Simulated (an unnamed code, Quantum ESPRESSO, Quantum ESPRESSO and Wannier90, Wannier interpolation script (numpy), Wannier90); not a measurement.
**Spin Hall response of InBi**

Aim: the intrinsic spin Hall conductivity of InBi and its change with filling.

Calculated with Quantum ESPRESSO and Wannier90; PBE, plane waves, spinors with spin–orbit coupling; Wannier interpolation.

### Step 1. The starting structure

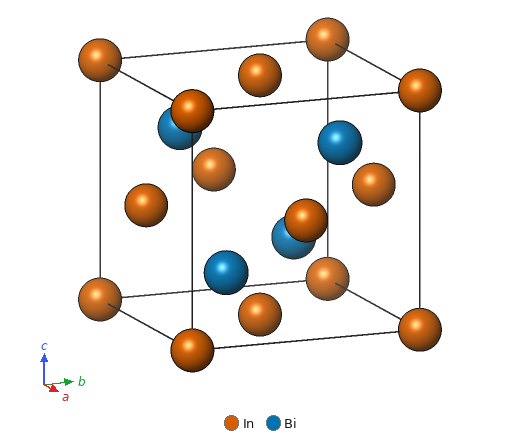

Start, viewed slightly off an axis; indium orange, bismuth blue. This picture shows the conventional cell, with its axes. Some periodic images of atoms are drawn too.

The cell is taken from the Materials Project. The cell comes from a database of computed structures and need not be a phase that has been made.

### Step 2. SCF on spinors

A spin Hall current needs spin–orbit coupling here, so the states are spinors from the start. The run fixes the density and the energy scale for the windows of the Wannier step.

scf.in reads:

```
&control
  calculation = 'scf', prefix = 'w', outdir = './tmp', pseudo_dir = './pseudo'
/
&system
  ibrav = 0, nat = 2, ntyp = 2
  ecutwfc = 60
  occupations = 'smearing', smearing = 'fd', degauss = 0.003675
  nbnd = 39
  noncolin = .true., lspinorb = .true.
/
&electrons
  conv_thr = 1e-09, mixing_beta = 0.4, mixing_mode = 'local-TF', electron_maxstep = 100
/
CELL_PARAMETERS angstrom
 0.00000000 3.38353831 3.38353831
 3.38353831 0.00000000 3.38353831
 3.38353831 3.38353831 0.00000000
ATOMIC_SPECIES
 In 1.0 In.upf
 Bi 1.0 Bi.upf
ATOMIC_POSITIONS crystal
 In 0.00000000 0.00000000 0.00000000
 Bi 0.25000000 0.25000000 0.25000000
K_POINTS automatic
 4 4 4 0 0 0
```

The run is started by

```console
> OMP_NUM_THREADS=1 mpirun -n 2 pw.x -nk 2 -in scf.in > scf.out
```

Output:

```text
[excerpt: banner, timings and solver notes left out]
Program PWSCF v.7.5 starts
     bravais-lattice index     =            0
     lattice parameter (alat)  =       9.0424  a.u.
     unit-cell volume          =     522.8052 (a.u.)^3
     number of atoms/cell      =            2
     number of atomic types    =            2
     number of electrons       =        28.00
     number of Kohn-Sham states=           39
     kinetic-energy cutoff     =      60.0000  Ry
     charge density cutoff     =     240.0000  Ry
     scf convergence threshold =      1.0E-09
     mixing beta               =       0.4000
     number of iterations used =            8  local-TF  mixing
     Exchange-correlation= PBE
                           (   1   4   3   4   0   0   0)
     Non magnetic calculation with spin-orbit
     celldm(1)=   9.042426  celldm(2)=   0.000000  celldm(3)=   0.000000
     celldm(4)=   0.000000  celldm(5)=   0.000000  celldm(6)=   0.000000
     crystal axes: (cart. coord. in units of alat)
               a(1) = (   0.000000   0.707107   0.707107 )
               a(2) = (   0.707107   0.000000   0.707107 )
               a(3) = (   0.707107   0.707107   0.000000 )
     reciprocal axes: (cart. coord. in units 2 pi/alat)
               b(1) = ( -0.707107  0.707107  0.707107 )
               b(2) = (  0.707107 -0.707107  0.707107 )
               b(3) = (  0.707107  0.707107 -0.707107 )
     PseudoPot. # 1 for In read from file:
     ./pseudo/In.upf
     Pseudo is Norm-conserving + core correction, Zval = 13.0
     Generated using ONCVPSP code by D. R. Hamann
     PseudoPot. # 2 for Bi read from file:
     ./pseudo/Bi.upf
     Pseudo is Norm-conserving + core correction, Zval = 15.0
     Generated using ONCVPSP code by D. R. Hamann
     atomic species   valence    mass     pseudopotential
     In               13.00     1.00000     In( 1.00)
     Bi               15.00     1.00000     Bi( 1.00)
     24 Sym. Ops. (no inversion) found
   Cartesian axes
     site n.     atom                  positions (alat units)
         1        In     tau(   1) = (   0.0000000   0.0000000   0.0000000  )
         2        Bi     tau(   2) = (   0.3535534   0.3535534   0.3535534  )
     number of k points=     8  Fermi-Dirac smearing, width (Ry)=  0.0037
                       cart. coord. in units 2pi/alat
        k(    1) = (   0.0000000   0.0000000   0.0000000), wk =   0.0156250
        k(    2) = (   0.1767767   0.1767767  -0.1767767), wk =   0.1250000
[... cut ...]
   -13.8254 -13.8252  -8.0496  -8.0253  -8.0042  -7.9937  -7.2371  -7.1907
    -7.1595  -7.1560  -7.1384  -7.1382  -3.2074  -3.2042   1.5674   1.8312
     4.1129   4.8724   5.4728   5.7213   8.5085   8.6632  10.1478  10.6347
    11.7681  11.8920  12.5220  12.5655  14.8190  15.0124  16.0731
          k = 0.0000-0.3536 0.3536 (  4121 PWs)   bands (ev):
   -16.8133 -16.8128 -16.8123 -16.8119 -13.8472 -13.8462 -13.8289 -13.8283
   -13.8266 -13.8250  -8.0454  -8.0241  -8.0025  -7.9978  -7.2317  -7.1834
    -7.1669  -7.1582  -7.1409  -7.1371  -3.3925  -3.3873   1.8872   2.2152
     4.0641   4.8910   6.0083   6.2735   8.4528   8.7807  10.9644  11.0488
    11.5074  11.5878  11.6237  11.7519  13.9348  13.9788  14.7499
          k =-0.7071 0.0000 0.0000 (  4088 PWs)   bands (ev):
   -16.8126 -16.8126 -16.8117 -16.8117 -13.8463 -13.8463 -13.8278 -13.8278
   -13.8247 -13.8247  -8.0403  -8.0403  -7.9983  -7.9983  -7.2213  -7.2213
    -7.1471  -7.1471  -7.1410  -7.1410  -3.0182  -3.0182   1.3790   1.3790
     4.5845   4.5845   5.4102   5.4102   8.3014   8.3014   8.4202   8.4202
    13.8356  13.8356  14.9068  14.9068  15.7805  15.7805  16.2240
          k =-0.7071 0.3536 0.0000 (  4128 PWs)   bands (ev):
   -16.8128 -16.8125 -16.8124 -16.8112 -13.8472 -13.8452 -13.8291 -13.8262
   -13.8255 -13.8250  -8.0596  -8.0288  -7.9986  -7.9895  -7.2523  -7.1851
    -7.1592  -7.1548  -7.1408  -7.1330  -3.0054  -3.0043   1.3094   1.6721
     3.7534   4.6727   4.8735   4.8944   9.5078  10.4310  10.6859  10.7909
    11.0107  11.2735  11.9195  11.9524  14.9149  16.0829  16.4777
     the Fermi energy is     7.1986 ev
!    total energy              =    -296.62937086 Ry
     estimated scf accuracy    <          1.6E-10 Ry
     smearing contrib. (-TS)   =      -0.00075242 Ry
     internal energy E=F+TS    =    -296.62861844 Ry
     The total energy is F=E-TS. E is the sum of the following terms:
     one-electron contribution =    -128.55819959 Ry
     hartree contribution      =      80.76071053 Ry
     xc contribution           =     -83.11297963 Ry
     ewald contribution        =    -165.71814974 Ry
     convergence has been achieved in  10 iterations
     XML data file, charge density, pseudopotentials, collected wavefunctions
     Called by init_run:
     Called by electrons:
     Called by c_bands:
     Called by *egterg:
     Called by h_psi:
                                        0.00s GPU  (     200 calls)
     General routines
     Parallel routines
=------------------------------------------------------------------------------=
   JOB DONE.
=------------------------------------------------------------------------------=
=------------------------------------------------------------------------------=
   JOB DONE.
=------------------------------------------------------------------------------=
```

Run time: 23 s. Hardware: 2 MPI ranks of Arm Neoverse V2, shared host; 45 s of CPU time.

Numbers from this step:

```yaml
fermi_energy: 7.199 eV
```

The run, held to time reversal, converged; its Fermi energy lies at 7.20 eV on this program's zero.

### Step 3. Reference path

A path that lies mostly off the mesh serves as the test of the interpolation.

bands.in reads:

```
&control
  calculation = 'bands', prefix = 'w', outdir = './tmp', pseudo_dir = './pseudo', verbosity = 'low'
/
&system
  ibrav = 0, nat = 2, ntyp = 2
  ecutwfc = 60
  occupations = 'smearing', smearing = 'fd', degauss = 0.003675
  nbnd = 39
  noncolin = .true., lspinorb = .true.
/
&electrons
  conv_thr = 1e-09, mixing_beta = 0.4, mixing_mode = 'local-TF', electron_maxstep = 100, diago_full_acc = .true.
/
CELL_PARAMETERS angstrom
 0.00000000 3.38353831 3.38353831
 3.38353831 0.00000000 3.38353831
 3.38353831 3.38353831 0.00000000
ATOMIC_SPECIES
 In 1.0 In.upf
 Bi 1.0 Bi.upf
ATOMIC_POSITIONS crystal
 In 0.00000000 0.00000000 0.00000000
 Bi 0.25000000 0.25000000 0.25000000
K_POINTS crystal_b
6
 0.00000000 0.00000000 0.00000000 10
 -0.50000000 -0.50000000 0.00000000 10
 -0.37500000 -0.37500000 0.25000000 10
 -0.37500000 -0.00000000 0.37500000 10
 0.00000000 0.00000000 0.00000000 10
 0.00000000 0.00000000 0.50000000 10
```

The run is started by

```console
> OMP_NUM_THREADS=1 mpirun -n 2 pw.x -nk 2 -in bands.in > bands.out
```

Output:

```text
[excerpt: banner, timings and solver notes left out]
[banner, memory and clock lines left out]
     bravais-lattice index     =            0
     lattice parameter (alat)  =       9.0424  a.u.
     unit-cell volume          =     522.8052 (a.u.)^3
     number of atoms/cell      =            2
     number of atomic types    =            2
     number of electrons       =        28.00
     number of Kohn-Sham states=           39
     kinetic-energy cutoff     =      60.0000  Ry
     charge density cutoff     =     240.0000  Ry
     Exchange-correlation= PBE
[...]
11.0205  11.0273  12.9413  12.9413  14.2578  14.2578  15.5628
          k = 0.3536 0.3536-0.3536 (  4092 PWs)   bands (ev):
   -16.8129 -16.8129 -16.8118 -16.8118 -13.8465 -13.8465 -13.8287 -13.8287
   -13.8253 -13.8253  -8.0257  -8.0257  -8.0096  -8.0096  -7.2029  -7.2029
    -7.1673  -7.1673  -7.1381  -7.1381  -3.3589  -3.3589   1.6208   1.6208
     5.4729   5.4729   6.7634   6.7634   7.0394   7.0394  10.6722  10.6722
    11.0199  11.0199  12.9280  12.9280  14.6321  14.6321  15.7117
     XML data file, pseudopotentials, collected wavefunctions
                                        0.00s GPU  (    2033 calls)
                                        0.00s GPU  (    2033 calls)
```

Wall time 2.1 min (2 MPI ranks); 4.3 min of CPU time.

### Step 4. States on the Wannier mesh

This interface needs every point of a uniform mesh, without symmetry, and many empty states for the outer window.

nscf.in reads:

```
&control
  calculation = 'nscf', prefix = 'w', outdir = './tmp', pseudo_dir = './pseudo', verbosity = 'low'
/
&system
  ibrav = 0, nat = 2, ntyp = 2
  ecutwfc = 60
  occupations = 'smearing', smearing = 'fd', degauss = 0.003675
  nbnd = 46
  noncolin = .true., lspinorb = .true.
  nosym = .true., noinv = .true.
/
&electrons
  conv_thr = 1e-09, mixing_beta = 0.4, mixing_mode = 'local-TF', electron_maxstep = 100, diago_full_acc = .true.
/
CELL_PARAMETERS angstrom
 0.00000000 3.38353831 3.38353831
 3.38353831 0.00000000 3.38353831
 3.38353831 3.38353831 0.00000000
ATOMIC_SPECIES
 In 1.0 In.upf
 Bi 1.0 Bi.upf
ATOMIC_POSITIONS crystal
 In 0.00000000 0.00000000 0.00000000
 Bi 0.25000000 0.25000000 0.25000000
K_POINTS crystal
64
 0.0000000000 0.0000000000 0.0000000000 0.01562500
 0.0000000000 0.0000000000 0.2500000000 0.01562500
 0.0000000000 0.0000000000 0.5000000000 0.01562500
 ... (the rest of the uniform mesh)
```

The run is started by

```console
> OMP_NUM_THREADS=1 mpirun -n 2 pw.x -nk 2 -in nscf.in > nscf.out
```

Output:

```text
[excerpt: banner, timings and solver notes left out]
[banner, memory and clock lines left out]
     bravais-lattice index     =            0
     lattice parameter (alat)  =       9.0424  a.u.
     unit-cell volume          =     522.8052 (a.u.)^3
     number of atoms/cell      =            2
     number of atomic types    =            2
     number of electrons       =        28.00
     number of Kohn-Sham states=           46
     kinetic-energy cutoff     =      60.0000  Ry
     charge density cutoff     =     240.0000  Ry
[...]
-13.8283 -13.8262  -8.0184  -8.0184  -8.0149  -8.0058  -7.1965  -7.1965
    -7.1599  -7.1599  -7.1475  -7.1401  -3.8706  -3.8706   3.0665   3.0665
     5.7670   5.7670   7.1717   7.1721   7.4095   7.4095  10.4403  10.4403
    10.8922  10.9214  11.4456  11.4456  13.5285  13.5285  14.3245  14.3245
    14.3576  14.4190  15.6641  15.6641  18.6875  18.6875
     the Fermi energy is     7.1986 ev
     (compare with:     7.1986 eV, computed in scf)
     XML data file, pseudopotentials, collected wavefunctions
                                        0.00s GPU  (    1855 calls)
                                        0.00s GPU  (    1855 calls)
```

Elapsed: 3.3 min, on 2 MPI ranks; 6.5 min of CPU time.

### Step 5. Overlaps, projections and spin matrices

Overlaps between neighbouring points give spreads and the position operator; the spin matrices serve the spin current.

pw2wan.in reads:

```
&inputpp
  outdir = './tmp', prefix = 'w', seedname = 'w'
  write_mmn = .true., write_amn = .true., write_spn = .true., spn_formatted = .true.
/
```

The run is started by

```console
> OMP_NUM_THREADS=1 mpirun -n 2 pw2wannier90.x -in pw2wan.in > pw2wannier90.out
```

Output:

```text
[excerpt: banner, timings and solver notes left out]
[banner, memory and clock lines left out]
     Reading nscf_save data
     ./tmp/w.save/
     IMPORTANT: XC functional enforced from input :
     Exchange-correlation= PBE
                           (   1   4   3   4   0   0   0)
     Any further DFT definition will be discarded
     Please, verify this is what you really want
     Reading collected, re-writing distributed wavefunctions
      Spin CASE ( non-collinear )
  Wannier mode is: standalone
  -----------------
  *** Reading nnkp
  -----------------
[...]
0.000000    0.000000    0.000000  1  1  1    1.000000
[... cut ...]
  *** Compute  A projections
  Number of local k points =       64
  AMN calculated
  ---------------
  *** Compute  M
  ---------------
  Number of local k points =       64
  MMN calculated
  ------------------
  *** Compute  Spin
  ------------------
  Number of local k points =       64
  SPIN calculated
  *** Orbital terms are not computed
  *** SHC terms are not computed
  ----------------
  *** Write bands
  ----------------
  *** Plot info is not printed
  *** Parity info is not printed
  ------------
  *** Stop pp
  ------------
     Internal routines:
     Internal routines:
```

Elapsed: 28 s, on 2 MPI ranks; 56 s of CPU time.

### Step 6. Wannier90

The subspace is chosen for smoothness across the zone with the frozen states kept; with no localisation steps the functions are the projections of the trial orbitals on that subspace.

w.win reads:

```
num_wann = 16
num_bands = 26
exclude_bands = 1-20
dis_win_max = 15.51
dis_froz_max = 10.08
dis_num_iter = 100
dis_conv_tol = 1e-7
dis_mix_ratio = 0.8
num_iter = 0
conv_tol = 1e-6
conv_window = 4
num_print_cycles = 50
guiding_centres = true
spinors = true
spn_formatted = true
write_u_matrices = true
begin projections
f=0.000000,0.000000,0.000000:s;p
f=0.250000,0.250000,0.250000:s;p
end projections
begin unit_cell_cart
ang
 0.00000000 3.38353831 3.38353831
 3.38353831 0.00000000 3.38353831
 3.38353831 3.38353831 0.00000000
end unit_cell_cart
begin atoms_frac
In 0.00000000 0.00000000 0.00000000
Bi 0.25000000 0.25000000 0.25000000
end atoms_frac
mp_grid = 4 4 4
begin kpoints
 0.0000000000 0.0000000000 0.0000000000
 0.0000000000 0.0000000000 0.2500000000
 0.0000000000 0.0000000000 0.5000000000
 ... (the rest of the uniform mesh)
end kpoints
```

The run is started by

```console
> OMP_NUM_THREADS=1 mpirun -n 2 wannier90.x w > wannier90.out
```

Output:

```text
[excerpt: banners, tables of k-points and intermediate centres left out]
                                    SYSTEM
                                    ------
                              Lattice Vectors (Ang)
                    a_1     0.000000   3.383538   3.383538
                    a_2     3.383538   0.000000   3.383538
                    a_3     3.383538   3.383538   0.000000
                   Unit Cell Volume:      77.47174  (Ang^3)
                        Reciprocal-Space Vectors (Ang^-1)
                    b_1    -0.928493   0.928493   0.928493
                    b_2     0.928493  -0.928493   0.928493
                    b_3     0.928493   0.928493  -0.928493
 *----------------------------------------------------------------------------*
 |   Site       Fractional Coordinate          Cartesian Coordinate (Ang)     |
 +----------------------------------------------------------------------------+
 | in   1   0.00000   0.00000   0.00000   |    0.00000   0.00000   0.00000    |
 | bi   1   0.25000   0.25000   0.25000   |    1.69177   1.69177   1.69177    |
 *----------------------------------------------------------------------------*
                                ------------
                                K-POINT GRID
                                ------------
             Grid size =  4 x  4 x  4      Total points =   64
 *---------------------------------- MAIN ------------------------------------*
 |  Number of Wannier Functions               :                16             |
 |  Number of Objective Wannier Functions     :                16             |
 |  Number of input Bloch states              :                26             |
[... cut ...]
                   ------------------------------------------
 +---------------------------------------------------------------------+<-- DIS
 |  Iter     Omega_I(i-1)      Omega_I(i)      Delta (frac.)    Time   |<-- DIS
 +---------------------------------------------------------------------+<-- DIS
[... further iterations ...]
             <<<      Delta < 1.000E-07  over  3 iterations     >>>
             <<< Disentanglement convergence criteria satisfied >>>
        Final Omega_I    35.45401060 (Ang^2)
 +----------------------------------------------------------------------------+
 Writing checkpoint file w.chk... done
 *------------------------------- WANNIERISE ---------------------------------*
[... further iterations ...]
 | Iter  Delta Spread     RMS Gradient      Spread (Ang^2)  |<-- CONV
 +--------------------------------------------------------------------+<-- CONV
 Initial State
      0     0.533E+02     0.0000000000       53.2960873715  <-- CONV
 Final State
  WF centre and spread    1  ( -0.000000,  0.000000, -0.000000 )     2.35280769
  WF centre and spread    2  ( -0.000000,  0.000000, -0.000000 )     2.35280769
  WF centre and spread    3  ( -0.000000, -0.000000,  0.000000 )     4.15705127
  WF centre and spread    4  ( -0.000000, -0.000000,  0.000000 )     4.15705127
  WF centre and spread    5  ( -0.000000,  0.000000,  0.000000 )     4.15765625
  WF centre and spread    6  ( -0.000000,  0.000000,  0.000000 )     4.15765625
  WF centre and spread    7  ( -0.000000,  0.000000,  0.000000 )     4.15765624
  WF centre and spread    8  ( -0.000000,  0.000000,  0.000000 )     4.15765624
  WF centre and spread    9  (  1.691769,  1.691769,  1.691769 )     1.71437736
  WF centre and spread   10  (  1.691769,  1.691769,  1.691769 )     1.71437736
  WF centre and spread   11  (  1.691769,  1.691769,  1.691769 )     3.37056783
  WF centre and spread   12  (  1.691769,  1.691769,  1.691769 )     3.37056783
  WF centre and spread   13  (  1.691769,  1.691769,  1.691769 )     3.36896352
  WF centre and spread   14  (  1.691769,  1.691769,  1.691769 )     3.36896352
  WF centre and spread   15  (  1.691769,  1.691769,  1.691769 )     3.36896352
  WF centre and spread   16  (  1.691769,  1.691769,  1.691769 )     3.36896352
  Sum of centres and spreads ( 13.534153, 13.534153, 13.534153 )    53.29608737
         Spreads (Ang^2)       Omega I      =    35.454010599
        ================       Omega D      =     0.239873822
                               Omega OD     =    17.602202951
    Final Spread (Ang^2)       Omega Total  =    53.296087372
 Writing checkpoint file w.chk... done
 *---------------------------------------------------------------------------*
 |                               PLOTTING                                    |
 *---------------------------------------------------------------------------*
 All done: wannier90 exiting
```

Numbers from this step:

```
gauge-invariant spread : 35.45 Å²
diagonal spread        : 0.2399 Å²
off-diagonal spread    : 17.60 Å²
total spread           : 53.30 Å²
```

(Continued in part 2 of 2.)

[Logs and program files are shortened in this print: banners, set-up blocks, solver, clock and traceback lines can be left out without a mark of their own.]

[Logs are printed without paths, hosts, clocks, repeated set-up lines and the standing remarks that a program may print on its own settings, such as how far it seeks lower states.]

[Hosts, paths, dates, database ids (printed as entryN), source tags and the programs' standing remarks are cut or masked in the printed files.]

[Where a cell is said to come from a database of computed structures, the database is the Materials Project.]

[Lattice constants of own cells that a recipe calls measured were typed without a cited source.]
